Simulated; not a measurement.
# W$_{8}$SiC$_{8}$: geometry relaxation (part 1 of 3)

System: W$_{8}$SiC$_{8}$ (slab, 17 atoms in the cell).
Method: DFT PBE, scalar-relativistic, plane waves, PAW, PAW set soft_1, no spin polarisation.

The structure derives from an entry of the Crystallography Open Database. The input holds or restrains some coordinates. It belongs to a series of runs on one base structure; here: end point A relaxed. Figures and captions count atoms from 1; the log counts them from 0 in places.

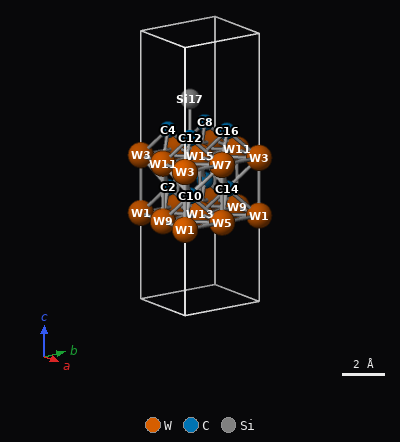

The input geometry (ball-and-stick view of the cell of the calculation, with the vacuum cut short, seen slightly off an axis; atoms are numbered from 1 in the order of the input). An atom can appear more than once, as a periodic image.

### Input
```yaml
crystal:
  lattice:
    - [5.79758, 0.0, 0.0]
    - [-2.89879, 5.020852, 0.0]
    - [0.0, 0.0, 17.25328]
  atoms:
    - { symbol: W, position: [0.0, 0.0, 0.05796] }
    - { symbol: C, position: [0.3333333, 0.1666667, 0.1401334] }
    - { symbol: W, position: [0.0, 0.0, 0.2223067] }
    - { symbol: C, position: [0.3333333, 0.1666667, 0.3044801] }
    - { symbol: W, position: [0.0, 0.5, 0.05796] }
    - { symbol: C, position: [0.3333333, 0.6666667, 0.1401334] }
    - { symbol: W, position: [0.0, 0.5, 0.2223067] }
    - { symbol: C, position: [0.3333333, 0.6666667, 0.3044801] }
    - { symbol: W, position: [0.5, 0.0, 0.05796] }
    - { symbol: C, position: [0.8333333, 0.1666667, 0.1401334] }
    - { symbol: W, position: [0.5, 0.0, 0.2223067] }
    - { symbol: C, position: [0.8333333, 0.1666667, 0.3044801] }
    - { symbol: W, position: [0.5, 0.5, 0.05796] }
    - { symbol: C, position: [0.8333333, 0.6666667, 0.1401334] }
    - { symbol: W, position: [0.5, 0.5, 0.2223067] }
    - { symbol: C, position: [0.8333333, 0.6666667, 0.3044801] }
    - { symbol: Si, position: [0.8274929, 0.1714083, 0.4151837] }
basis:
  ecutwfc: 420.0
kpoints:
  mp_grid: { grid: [3, 3, 1] }
hamiltonian:
  xc: pbe
  pseudopotentials: { kind: paw, paw: { folder: soft_1 } }
scf:
  occupations: { method: gaussian, width: 0.05 }
  lower_state_search: "off"
relax:
  f_tol: 0.03
  max_steps: 60
  adjacent_minimum: "off"
  constraints: [{ sites: [0, 4, 8, 12] }]
output:
  write_density: true
  write_potential: true
  elf: true
  volumetric_format: npy
```

Launched with:
```bash
dft run input.yaml --threads 4 --pin off --max-ram 10240MiB --backend cpu --events-out ev --progress --plain --runs-dir out
```

### Log
```
Engine: dft, aarch64-unknown-linux-gnu
Pseudopotentials: kind: paw
Pseudopotential: W, paw, valence charge 14, recommended cutoff 420 eV (normal), [file]
Pseudopotential: C, paw, valence charge 4, recommended cutoff 420 eV (normal), [file]
Pseudopotential: Si, paw, valence charge 4, recommended cutoff 420 eV (normal), [file]
Functional definition: PBE
  parameter kappa = 0.804
  parameter beta = 0.06672455060314922
  exchange = pbe_x(kappa = kappa, mu = beta*pi^2/3)
  correlation = pbe_c(beta = beta)
Crystal: 17 atoms, lattice volume = 502.222 Å³
Basis set: ecut = 420 eV, 9837 PW (Γ), exchange–correlation on 80×80×240 points (8 copies of the dense FFT grid, shifted against one another)
Bands: 91, of which v1, the nominal top of the filled ones, is band 74 counted from 1 (73 counted from 0)
Symmetry: 1 space group operations
Space group: P1 (ITA 1), of the structure as read, at distance tolerance 7.9e-5 Å
k-points: 5 of 9 (time reversal used)
Non-local potential: W, projectors of the file, l = 0: 3, l = 1: 2, l = 2: 2, l = 3: 1
Non-local potential: C, projectors of the file, l = 0: 2, l = 1: 2, l = 2: 1
Non-local potential: Si, projectors of the file, l = 0: 2, l = 1: 2, l = 2: 1
PAW form: soft (Blöchl's): semilocal exchange-correlation on the pseudo side does not see the compensation charge
PAW one-centre angular grid: W, 590 points (default); XC on 64 Gauss nodes
PAW one-centre angular grid: C, 110 points (default); XC on 64 Gauss nodes
PAW one-centre angular grid: Si, 110 points (default); XC on 64 Gauss nodes
Initial density: superposition of atomic densities (neutral atoms: chi_scale 0, normalization atom)
Initial wavefunctions: pseudopotential atomic-orbital guess
Functional: x = pbe(κ = 0.804, μ = 0.2195149727645171), c = pbe(β = 0.06672455060314922)
SCF iter   1: F=—  HF=-85728.215911 eV  |F-HF|=—  |Δ(HF+E_count)|=         —  Δρ=8.95e-2  dr2=1.84e2  ethr=3.10e-3  ⟨swp⟩=8.0  Hψ=2167  notcnv=0  defer=20
preconditioner: auto → LDOS  [insulator: Δε(μ)=0.089 eV  Ē_g=7.599 eV  σ=0.050 eV  W_gap=0.64  n_scr=96 (ndim 8)  ℏωp=15.2 eV  f_vac=0.486  D(μ)=14.50/eV (n_scr^D=96)  ε∞_Penn≈5.0  β→1.0]
SCF iter   2: F=—  HF=-85743.692865 eV  |F-HF|=—  |Δ(HF+E_count)|=    1.55e1  Δρ=1.30e-1  dr2=2.14e2  ethr=3.10e-3  ⟨swp⟩=5.6  Hψ=1425  notcnv=0  defer=35
SCF iter   3: F=—  HF=-85716.934761 eV  |F-HF|=—  |Δ(HF+E_count)|=    2.68e1  Δρ=5.34e-2  dr2=2.98e1  ethr=3.10e-3  ⟨swp⟩=4.6  Hψ=1189  notcnv=0  defer=46
SCF iter   4: F=—  HF=-85712.717461 eV  |F-HF|=—  |Δ(HF+E_count)|=    4.22e0  Δρ=9.98e-3  dr2=3.31e0  ethr=3.10e-3  ⟨swp⟩=3.2  Hψ=970  notcnv=0  defer=49
SCF iter   5: F=—  HF=-85712.616155 eV  |F-HF|=—  |Δ(HF+E_count)|=   1.01e-1  Δρ=6.31e-3  dr2=1.45e0  ethr=2.23e-3  ⟨swp⟩=2.0  Hψ=545  notcnv=0  defer=49
SCF iter   6: F=—  HF=-85712.530447 eV  |F-HF|=—  |Δ(HF+E_count)|=   8.57e-2  Δρ=4.17e-3  dr2=6.31e-1  ethr=9.77e-4  ⟨swp⟩=3.8  Hψ=520  notcnv=0  defer=49
SCF iter   7: F=—  HF=-85712.480258 eV  |F-HF|=—  |Δ(HF+E_count)|=   5.02e-2  Δρ=3.19e-3  dr2=2.36e-1  ethr=4.26e-4  ⟨swp⟩=2.8  Hψ=557  notcnv=0  defer=51
SCF iter   8: F=—  HF=-85712.449944 eV  |F-HF|=—  |Δ(HF+E_count)|=   3.03e-2  Δρ=2.34e-3  dr2=8.97e-2  ethr=1.59e-4  ⟨swp⟩=3.0  Hψ=639  notcnv=0  defer=52
SCF iter   9: F=—  HF=-85712.443217 eV  |F-HF|=—  |Δ(HF+E_count)|=   6.73e-3  Δρ=1.30e-3  dr2=4.20e-2  ethr=6.06e-5  ⟨swp⟩=2.2  Hψ=550  notcnv=0  defer=52
SCF iter  10: F=—  HF=-85712.441060 eV  |F-HF|=—  |Δ(HF+E_count)|=   2.16e-3  Δρ=5.19e-4  dr2=3.26e-3  ethr=2.84e-5  ⟨swp⟩=2.0  Hψ=566  notcnv=0  defer=52
SCF iter  11: F=—  HF=-85712.440920 eV  |F-HF|=—  |Δ(HF+E_count)|=   1.40e-4  Δρ=2.42e-4  dr2=4.90e-4  ethr=2.20e-6  ⟨swp⟩=2.6  Hψ=685  notcnv=0  defer=50
SCF iter  12: F=—  HF=-85712.440934 eV  |F-HF|=—  |Δ(HF+E_count)|=   1.41e-5  Δρ=1.09e-4  dr2=1.44e-4  ethr=3.31e-7  ⟨swp⟩=2.0  Hψ=615  notcnv=0  defer=50
SCF iter  13: F=—  HF=-85712.440930 eV  |F-HF|=—  |Δ(HF+E_count)|=   4.56e-6  Δρ=6.05e-5  dr2=4.07e-5  ethr=9.75e-8  ⟨swp⟩=2.0  Hψ=569  notcnv=0  defer=50
SCF iter  14: F=-85712.440924 eV  HF=-85712.440930 eV  |F-HF|=5.72e-6  |Δ(HF+E_count)|=   7.08e-8  Δρ=2.97e-5  dr2=8.12e-6  ethr=1.52e-8  ⟨swp⟩=13.4  Hψ=3927  notcnv=0
SCF 1 converged in 14 iterations: F = -85712.440924 eV  dr2 = 8.12e-6
  greatest PAW one-centre occupation: 0.999 electrons in one spin orbital (limit 2), on the W atom at site 2 (counted from 0), in its partial waves of l = 0
relax step   1: F+E_penalty+E_count = -85712.44092409 eV  Δ(F+E_penalty+E_count) = +0.000e0 eV  max|allowed force component| = 4.783e0 eV/Å  Δτ_max = 0.0000 Å  (14 SCF iters, dr2 threshold 2.25e-5 eV, accepted)
Initial density: handed on by an earlier stage of this run
Initial wavefunctions: those handed on with the density
iter 1 solved again at ethr=1.16e-3 eV; its pass at ethr=3.10e-3 eV (dr2=1.72e0 eV) is discarded
SCF iter   1: F=—  HF=-85715.688492 eV  |F-HF|=—  |Δ(HF+E_count)|=         —  Δρ=1.58e-2  dr2=1.75e0  ethr=1.16e-3  ⟨swp⟩=1.4  Hψ=1742  notcnv=0  defer=32
preconditioner: auto → LDOS  [insulator: Δε(μ)=0.231 eV  Ē_g=6.672 eV  σ=0.050 eV  W_gap=0.57  n_scr=96 (ndim 8)  ℏωp=15.2 eV  f_vac=0.507  D(μ)=13.46/eV (n_scr^D=84)  ε∞_Penn≈6.2  β→1.0]
SCF iter   2: F=—  HF=-85715.459141 eV  |F-HF|=—  |Δ(HF+E_count)|=   2.29e-1  Δρ=1.17e-2  dr2=9.98e-1  ethr=1.16e-3  ⟨swp⟩=3.2  Hψ=768  notcnv=0  defer=32
SCF iter   3: F=—  HF=-85715.272219 eV  |F-HF|=—  |Δ(HF+E_count)|=   1.87e-1  Δρ=3.56e-3  dr2=1.48e-1  ethr=6.74e-4  ⟨swp⟩=2.2  Hψ=752  notcnv=0  defer=53
SCF iter   4: F=—  HF=-85715.255711 eV  |F-HF|=—  |Δ(HF+E_count)|=   1.65e-2  Δρ=2.12e-3  dr2=4.46e-2  ethr=1.00e-4  ⟨swp⟩=2.0  Hψ=640  notcnv=0  defer=53
SCF iter   5: F=—  HF=-85715.251722 eV  |F-HF|=—  |Δ(HF+E_count)|=   3.99e-3  Δρ=1.28e-3  dr2=1.65e-2  ethr=3.02e-5  ⟨swp⟩=2.0  Hψ=652  notcnv=0  defer=53
SCF iter   6: F=—  HF=-85715.251178 eV  |F-HF|=—  |Δ(HF+E_count)|=   5.44e-4  Δρ=8.51e-4  dr2=8.13e-3  ethr=1.11e-5  ⟨swp⟩=2.0  Hψ=485  notcnv=0  defer=53
SCF iter   7: F=—  HF=-85715.250175 eV  |F-HF|=—  |Δ(HF+E_count)|=   1.00e-3  Δρ=4.80e-4  dr2=2.82e-3  ethr=5.49e-6  ⟨swp⟩=2.0  Hψ=531  notcnv=0  defer=53
SCF iter   8: F=—  HF=-85715.249845 eV  |F-HF|=—  |Δ(HF+E_count)|=   3.29e-4  Δρ=2.29e-4  dr2=6.64e-4  ethr=1.91e-6  ⟨swp⟩=2.0  Hψ=599  notcnv=0  defer=53
SCF iter   9: F=—  HF=-85715.249815 eV  |F-HF|=—  |Δ(HF+E_count)|=   3.06e-5  Δρ=1.31e-4  dr2=2.49e-4  ethr=4.49e-7  ⟨swp⟩=2.6  Hψ=587  notcnv=0  defer=53
SCF iter  10: F=-85715.249759 eV  HF=-85715.249814 eV  |F-HF|=5.50e-5  |Δ(HF+E_count)|=   9.98e-7  Δρ=6.69e-5  dr2=7.28e-5  ethr=6.76e-8  ⟨swp⟩=12.2  Hψ=4309  notcnv=0
SCF 2 converged in 10 iterations: F = -85715.249759 eV  dr2 = 7.28e-5
[...]
relax step   2: F+E_penalty+E_count = -85715.24975884 eV  Δ(F+E_penalty+E_count) = -2.809e0 eV  max|allowed force component| = 2.010e0 eV/Å  Δτ_max = 0.1947 Å  (10 SCF iters, dr2 threshold 1.00e-4 eV, accepted)
preconditioner: auto → LDOS  [metal: Δε(μ)=0.024 eV  Ē_g=6.811 eV  σ=0.050 eV  W_gap=0.26  n_scr=96 (ndim 8)  ℏωp=15.2 eV  f_vac=0.516  D(μ)=13.01/eV (n_scr^D=64)  β→1.0]
relax step   3: F+E_penalty+E_count = -85715.55486406 eV  Δ(F+E_penalty+E_count) = -3.051e-1 eV  max|allowed force component| = 7.961e-1 eV/Å  Δτ_max = 0.1948 Å  (9 SCF iters, dr2 threshold 1.00e-4 eV, accepted)
preconditioner: auto → LDOS  [insulator: Δε(μ)=0.052 eV  Ē_g=6.808 eV  σ=0.050 eV  W_gap=0.52  n_scr=96 (ndim 8)  ℏωp=15.2 eV  f_vac=0.516  D(μ)=10.30/eV (n_scr^D=64)  ε∞_Penn≈6.0  β→1.0]
relax step   4: F+E_penalty+E_count = -85715.67225487 eV  Δ(F+E_penalty+E_count) = -1.174e-1 eV  max|allowed force component| = 5.752e-1 eV/Å  Δτ_max = 0.1947 Å  (8 SCF iters, dr2 threshold 9.95e-5 eV, accepted)
preconditioner: auto → LDOS  [insulator: Δε(μ)=0.055 eV  Ē_g=6.827 eV  σ=0.050 eV  W_gap=0.55  n_scr=96 (ndim 8)  ℏωp=15.2 eV  f_vac=0.518  D(μ)=9.75/eV (n_scr^D=52)  ε∞_Penn≈5.9  β→1.0]
relax step   5: F+E_penalty+E_count = -85715.86024918 eV  Δ(F+E_penalty+E_count) = -1.880e-1 eV  max|allowed force component| = 8.571e-1 eV/Å  Δτ_max = 0.1979 Å  (7 SCF iters, dr2 threshold 5.19e-5 eV, accepted)
preconditioner: auto → LDOS  [metal: Δε(μ)=0.048 eV  Ē_g=6.861 eV  σ=0.050 eV  W_gap=0.49  n_scr=96 (ndim 8)  ℏωp=15.2 eV  f_vac=0.520  D(μ)=10.36/eV (n_scr^D=64)  β→1.0]
relax step   6: F+E_penalty+E_count = -85716.13212454 eV  Δ(F+E_penalty+E_count) = -2.719e-1 eV  max|allowed force component| = 1.113e0 eV/Å  Δτ_max = 0.1950 Å  (7 SCF iters, dr2 threshold 1.00e-4 eV, accepted)
preconditioner: auto → LDOS  [metal: Δε(μ)=0.042 eV  Ē_g=6.896 eV  σ=0.050 eV  W_gap=0.44  n_scr=96 (ndim 8)  ℏωp=15.2 eV  f_vac=0.523  D(μ)=10.86/eV (n_scr^D=64)  β→1.0]
relax step   7: F+E_penalty+E_count = -85716.49326355 eV  Δ(F+E_penalty+E_count) = -3.611e-1 eV  max|allowed force component| = 1.337e0 eV/Å  Δτ_max = 0.1950 Å  (7 SCF iters, dr2 threshold 1.00e-4 eV, accepted)
preconditioner: auto → LDOS  [metal: Δε(μ)=0.032 eV  Ē_g=6.961 eV  σ=0.050 eV  W_gap=0.34  n_scr=96 (ndim 8)  ℏωp=15.2 eV  f_vac=0.526  D(μ)=14.87/eV (n_scr^D=108)  β→1.0]
relax step   8: F+E_penalty+E_count = -85716.89560479 eV  Δ(F+E_penalty+E_count) = -4.023e-1 eV  max|allowed force component| = 1.459e0 eV/Å  Δτ_max = 0.1960 Å  (8 SCF iters, dr2 threshold 1.00e-4 eV, accepted)
preconditioner: auto → LDOS  [metal: Δε(μ)=0.027 eV  Ē_g=7.029 eV  σ=0.050 eV  W_gap=0.29  n_scr=96 (ndim 8)  ℏωp=15.2 eV  f_vac=0.529  D(μ)=18.23/eV (n_scr^D=152)  β→1.0]
relax step   9: F+E_penalty+E_count = -85717.34971116 eV  Δ(F+E_penalty+E_count) = -4.541e-1 eV  max|allowed force component| = 1.518e0 eV/Å  Δτ_max = 0.1966 Å  (8 SCF iters, dr2 threshold 1.00e-4 eV, accepted)
preconditioner: auto → LDOS  [metal: Δε(μ)=0.009 eV  Ē_g=7.080 eV  σ=0.050 eV  W_gap=0.10  n_scr=96 (ndim 8)  ℏωp=15.2 eV  f_vac=0.532  D(μ)=16.29/eV (n_scr^D=108)  β→1.0]
relax step  10: F+E_penalty+E_count = -85717.80225640 eV  Δ(F+E_penalty+E_count) = -4.525e-1 eV  max|allowed force component| = 1.202e0 eV/Å  Δτ_max = 0.1949 Å  (7 SCF iters, dr2 threshold 1.00e-4 eV, accepted)
preconditioner: auto → LDOS  [metal: Δε(μ)=0.048 eV  Ē_g=7.118 eV  σ=0.050 eV  W_gap=0.46  n_scr=96 (ndim 8)  ℏωp=15.2 eV  f_vac=0.535  D(μ)=11.73/eV (n_scr^D=64)  β→1.0]
relax step  11: F+E_penalty+E_count = -85718.17989203 eV  Δ(F+E_penalty+E_count) = -3.776e-1 eV  max|allowed force component| = 6.251e-1 eV/Å  Δτ_max = 0.1960 Å  (7 SCF iters, dr2 threshold 1.00e-4 eV, accepted)
preconditioner: auto → LDOS  [metal: Δε(μ)=0.029 eV  Ē_g=7.141 eV  σ=0.050 eV  W_gap=0.31  n_scr=96 (ndim 8)  ℏωp=15.2 eV  f_vac=0.538  D(μ)=14.96/eV (n_scr^D=108)  β→1.0]
relax step  12: F+E_penalty+E_count = -85718.27220516 eV  Δ(F+E_penalty+E_count) = -9.231e-2 eV  max|allowed force component| = 3.793e-1 eV/Å  Δτ_max = 0.1944 Å  (7 SCF iters, dr2 threshold 1.00e-4 eV, accepted)
preconditioner: auto → LDOS  [insulator: Δε(μ)=0.213 eV  Ē_g=7.118 eV  σ=0.050 eV  W_gap=0.51  n_scr=96 (ndim 8)  ℏωp=15.2 eV  f_vac=0.537  D(μ)=17.02/eV (n_scr^D=120)  ε∞_Penn≈5.6  β→1.0]
relax step  13: F+E_penalty+E_count = -85718.29292615 eV  Δ(F+E_penalty+E_count) = -2.072e-2 eV  max|allowed force component| = 5.438e-2 eV/Å  Δτ_max = 0.0414 Å  (6 SCF iters, dr2 threshold 3.89e-5 eV, accepted)
preconditioner: auto → LDOS  [metal: Δε(μ)=0.002 eV  Ē_g=7.109 eV  σ=0.050 eV  W_gap=0.03  n_scr=96 (ndim 8)  ℏωp=15.2 eV  f_vac=0.537  D(μ)=16.87/eV (n_scr^D=120)  β→1.0]
relax step  14: F+E_penalty+E_count = -85718.29342261 eV  Δ(F+E_penalty+E_count) = -4.965e-4 eV  max|allowed force component| = 2.080e-2 eV/Å  Δτ_max = 0.0063 Å  (8 SCF iters, accepted)
```

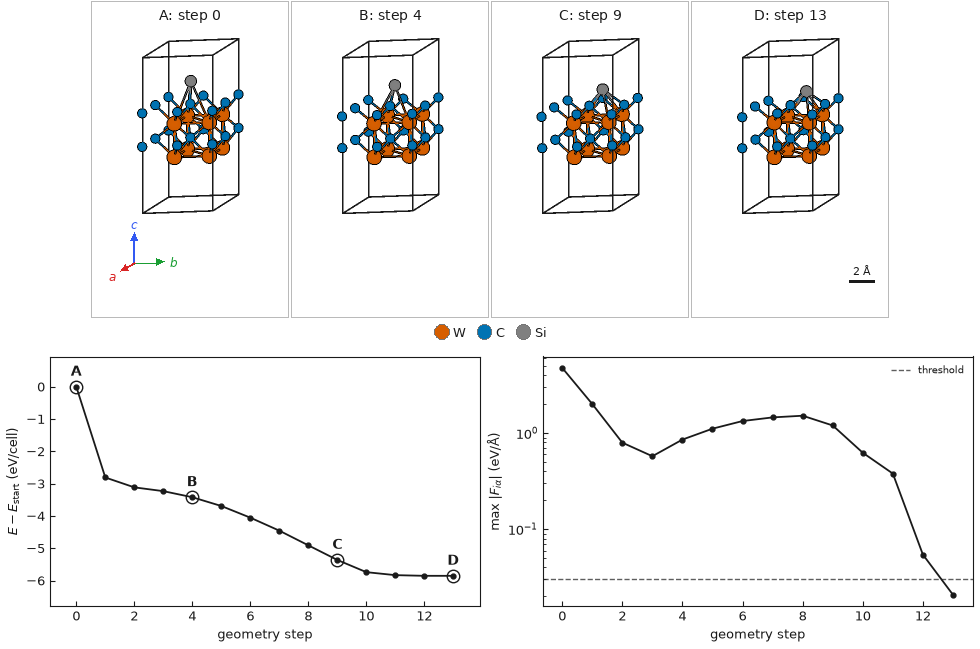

Frames of the restrained relaxation (ball-and-stick view of the cell of the calculation, with the vacuum cut short (origin shifted), seen slightly off an axis) above the curves, on which the letters mark them (the first geometry is step 0 here and step 1 in the log).

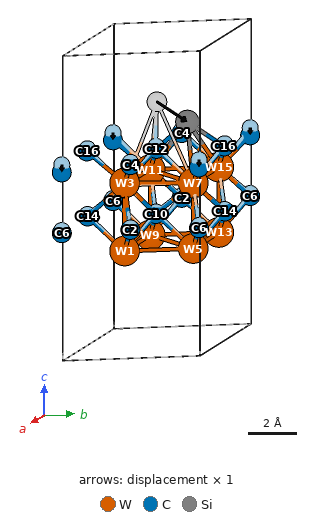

Start (faint) and end (solid) with the displacements as black arrows, at true length (ball-and-stick view of the cell of the calculation, with the vacuum cut short (origin shifted), seen slightly off an axis). Over 13 geometry steps the energy falls by 5.852 eV per cell of the calculation. Largest force component left free by the constraints: 4.8 eV/Å at the start, 0.021 eV/Å at the end. The largest move is that of Si17, 1.97 Å. By element the largest moves are Si 1.97 Å, C 0.33 Å, W 0.10 Å. The lattice vectors keep their values. Distances before and after: W15–Si17 4.682 → 2.778 Å, C16–Si17 3.435 → 1.885 Å, C4–Si17 3.432 → 1.884 Å, W7–Si17 3.715 → 2.776 Å. New near contacts form: C16–Si17 (3.43 → 1.89 Å), C4–Si17 (3.43 → 1.88 Å), W11–Si17 (3.71 → 2.77 Å), W15–Si17 (4.68 → 2.78 Å). Among the angles that change: W7–C12–Si17 129.5° → 87.6°, W11–C12–Si17 129.4° → 87.6°, W3–C12–Si17 131.9° → 173.3°. (Atoms are counted from 1 in the order of the input.)

Cost: the PBE relaxation behind this (17 atoms in its input) took 77 s of wall time on 4 threads of Arm Neoverse V2, with a peak memory of 1.3 GiB. The host was shared, so the time is rough. The program was a development build.
